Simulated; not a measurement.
# BaS: how the Seebeck coefficient falls with doping

BaS (space group Fm3̄m, No. 225), with a = 6.388 Å. The bands were computed in Quantum ESPRESSO with PBEsol on 16 × 16 × 16 k-points. The curves assume rigid bands and one relaxation time τ for all carriers.

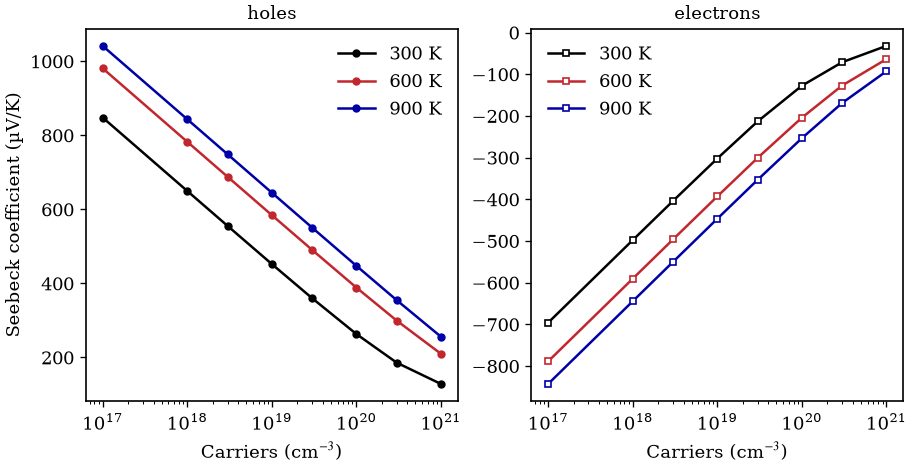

At 300 K and 10²⁰ carriers per cm³, S is 263 µV/K for holes and −128 µV/K for electrons. The larger value goes with the band edge that holds more states: the density-of-states masses at 300 K are 2.5 m_e for holes and 1.1 m_e for electrons, all valleys counted. Between 10¹⁸ and 10¹⁹ cm⁻³ |S| of holes falls by 197 µV/K, close to (k_B/e) ln 10 = 198 µV/K, the step per tenfold doping when carriers are few enough for Boltzmann statistics. From 10²⁰ to 10²¹ cm⁻³ |S| of holes falls by only 135 µV/K; at the heavier doping the Fermi level lies 0.10 eV inside the band. At every doping shown |S| is larger at 900 K than at 300 K.

Measured cost of this study's runs, whether or not they are used above (BaS, 2 atoms), on shared hosts:

| program | run | level | k-mesh | cutoff | dense mesh | hardware | runs | wall time |
| --- | --- | --- | --- | --- | --- | --- | --- | --- |
| Quantum ESPRESSO's pw.x | SCF | PBEsol | 6×6×6 | 57 Ry | – | 4 MPI ranks of Intel Xeon Platinum 8259CL at 2.50GHz (Skylake/Cascade Lake) | 7 | 9.2 to 18 s each |
| Quantum ESPRESSO's pw.x | SCF | PBEsol | 8×8×8 | 57 Ry | – | 4 MPI ranks of Intel Xeon Platinum 8259CL at 2.50GHz (Skylake/Cascade Lake) | 1 | 17 s |
| Quantum ESPRESSO's pw.x | states at fixed density | PBEsol | 18×18×18 | 57 Ry | 18×18×18 | 4 MPI ranks of Intel Xeon Platinum 8259CL at 2.50GHz (Skylake/Cascade Lake) | 1 | 72 s |
| Quantum ESPRESSO's pw.x | bands at fixed density | PBEsol | – | 57 Ry | – | 4 MPI ranks of Intel Xeon Platinum 8259CL at 2.50GHz (Skylake/Cascade Lake) | 7 | 2.9 to 70 s each |
| Quantum ESPRESSO's ph.x | phonons by linear response | PBEsol | 8×8×8 | 57 Ry | – | 4 MPI ranks of Intel Xeon Platinum 8259CL at 2.50GHz (Skylake/Cascade Lake) | 1 | 3.6 min |
| Quantum ESPRESSO's dynmat.x | zone-centre modes, IR and Raman | PBEsol | 8×8×8 | 57 Ry | – | 1 thread of Intel Xeon Platinum 8259CL at 2.50GHz (Skylake/Cascade Lake) | 2 | 0.61 s each |
| Quantum ESPRESSO's pw.x | SCF | PBEsol, spin-orbit | 8×8×8 | 57 Ry | – | 4 MPI ranks of Intel Xeon Platinum 8259CL at 2.50GHz (Skylake/Cascade Lake) | 1 | 84 s |
| Quantum ESPRESSO's pw.x | states at fixed density | PBEsol, spin-orbit | 14×14×14 | 57 Ry | 14×14×14 | 4 MPI ranks of Intel Xeon Platinum 8259CL at 2.50GHz (Skylake/Cascade Lake) | 1 | 2.8 min |
| Quantum ESPRESSO's pw.x | bands at fixed density | PBEsol, spin-orbit | – | 57 Ry | – | 4 MPI ranks of Intel Xeon Platinum 8259CL at 2.50GHz (Skylake/Cascade Lake) | 1 | 4.2 min |
| Quantum ESPRESSO's pw.x | SCF | PBEsol | 8×8×8 | 40 Ry | – | 4 MPI ranks of Intel Xeon Platinum 8259CL at 2.50GHz (Skylake/Cascade Lake) | 1 | 16 s |
| Quantum ESPRESSO's pw.x | states at fixed density | PBEsol | 16×16×16 | 40 Ry | 16×16×16 | 4 MPI ranks of Intel Xeon Platinum 8259CL at 2.50GHz (Skylake/Cascade Lake) | 1 | 31 s |
| Quantum ESPRESSO's pw.x | bands at fixed density | PBEsol | – | 40 Ry | – | 4 MPI ranks of Intel Xeon Platinum 8259CL at 2.50GHz (Skylake/Cascade Lake) | 1 | 33 s |

Each time is that of one step. Some steps read the files of earlier runs, which need not all be listed here.

[This study's Quantum ESPRESSO runs used version 7.5.]
